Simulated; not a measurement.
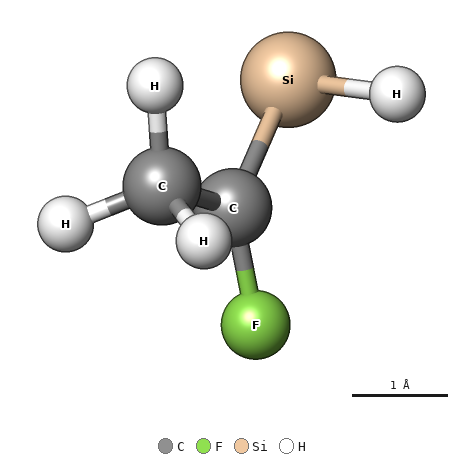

**Figure 1.** The input geometry (ball-and-stick view, seen at a tilt). Bond lengths as drawn: C–C 1.45 Å, C–F 1.29 Å, C–H 1.09 to 1.10 Å, C–Si 1.89 Å and H–Si 1.54 Å.

**Run report: C$_{2}$H$_{4}$FSi (charge +1), single-point calculation**

C$_{2}$H$_{4}$FSi, charge +1, computed with RKS PBE-D4/def2-TZVPP.

The geometry comes from this level: PBE0-D4/def2-TZVP.

### Output
```
Functional definition: PBE
  name "PBE"
  cite "Perdew, Burke & Ernzerhof, Phys. Rev. Lett. 77, 3865 (1996) doi:10.1103/PhysRevLett.77.3865"
  parent pbe
  parameter kappa = 0.804
  parameter beta = 0.06672455060314922
  exchange = pbe_x(kappa = kappa, mu = beta*pi^2/3)
  correlation = pbe_c(beta = beta)
1040 factors; their error is unknown
mean field evaluation 1: about -12676.2745 eV, gradient 1.2e2 eV
mean field evaluation 2: about -12068.1616 eV, gradient 4.0e2 eV
mean field evaluation 4: about -12699.0053 eV, gradient 1.0e2 eV
mean field evaluation 8: about -12715.9653 eV, gradient 4.1e-1 eV
mean field evaluation 16: about -12715.9331 eV, gradient 5.1e-4 eV
mean field -12715.93311672 eV, -467.3019228703 hartree, gradient 5.6e-5 eV, S^2 0.000000; 0 other end points of the search recorded, 0 dependent functions left out
reference -12715.93315318 eV, -467.3019242103 hartree; 19, 19 occupied and 172, 172 virtual orbitals, 1040 factors
Total energy: -12716.05916242 eV, -467.3065549645 hartree
```

The run was set up as follows.

### Input file
```yaml
crystal:
  periodic: [false, false, false]
  atoms:
    - {symbol: C, position_ang: [-0.235886, 1.299775, -0.015300]}
    - {symbol: C, position_ang: [-0.034958, 0.079881, 0.750019]}
    - {symbol: F, position_ang: [0.312390, 0.255445, 1.976149]}
    - {symbol: Si, position_ang: [-0.271443, -1.678739, 0.093503]}
    - {symbol: H, position_ang: [-1.123732, 1.802598, 0.401285]}
    - {symbol: H, position_ang: [-0.402391, 1.111593, -1.077125]}
    - {symbol: H, position_ang: [0.609098, 1.981813, 0.136336]}
    - {symbol: H, position_ang: [1.197923, -1.338017, -0.215990]}
basis:
  gaussian: {orbitals: def2-TZVPP}
total_charge: 1
hamiltonian: {xc: pbe, dispersion: d4}
```

Launch command:
```bash
dft run in.yaml --threads 2 --pin off --events-out ev --progress --plain --max-ram 4352MiB
```

### Key numbers

- outcome: converged
- total energy: −12716.0592 eV
- mean-field energy: −12715.9332 eV
- dispersion energy: −0.1260 eV
- SCF solution under orbital rotations: stable
- hardware: 2 threads of Intel Xeon @ 2.50GHz, 11 GiB of memory available, shared host
- wall time: 2.8 s (CPU time 5.2 s)
- peak memory: 0.22 GiB
